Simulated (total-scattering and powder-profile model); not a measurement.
# How small crystallites broaden the lines of Ti₃AlN

Ti₃AlN, cubic, space group Pm3̄m (No. 221); a = 4.117 Å (computed by DFT). The lines were simulated for Co Kα₁ and Kα₂ radiation with everything equal but the crystallites: large ones, ones of 100 nm and 50 nm, and ones with a microstrain of 0.2 %. The left panel shows the shape that the simulation gives one line, without its neighbours; the right one shows the widths of all lines. All widths are those of the Kα₁ line alone; the Kα₂ line beside it widens the peak that is measured.

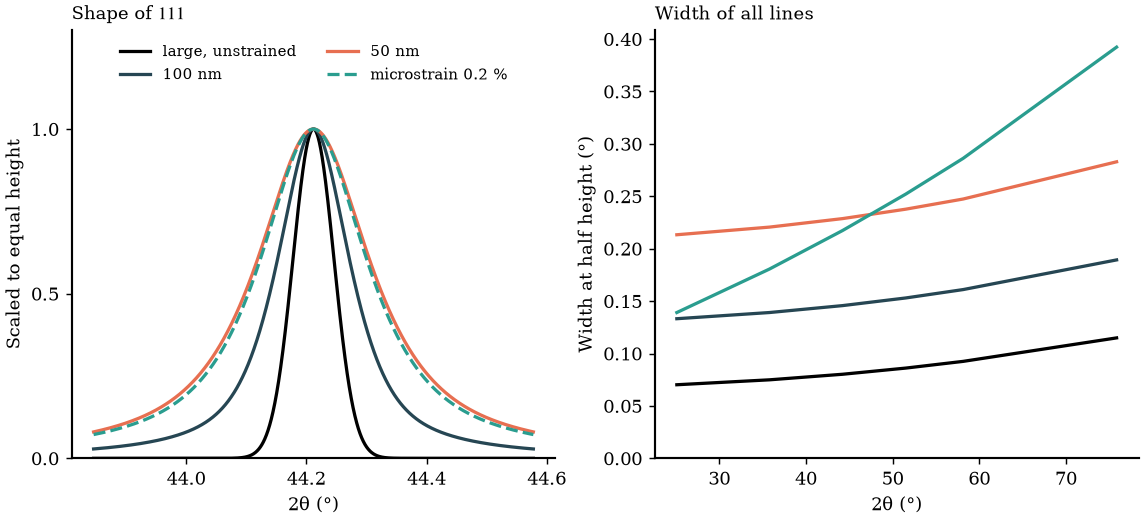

(111) at 44.2° is 0.080° wide for large, unstrained crystallites, which is the instrument's share, and 0.229° for crystallites of 50 nm. Scherrer's formula D = 0.9λ/(β cos θ), with the difference of 0.148° as β, gives 67 nm against the 50 nm put in; the two widths don't simply add, since the instrument's part is Gaussian and that of the size Lorentzian. Microstrain, a spread of the lattice constants, broadens lines by 4ε tan θ and so acts most at high angles (0.139° to 0.392° wide over this range at 0.2 %), while the size broadens them by 1/cos θ, nearly evenly at low angles. That difference tells the two apart. Whether Ti₃AlN takes this structure at room conditions isn't tested here.
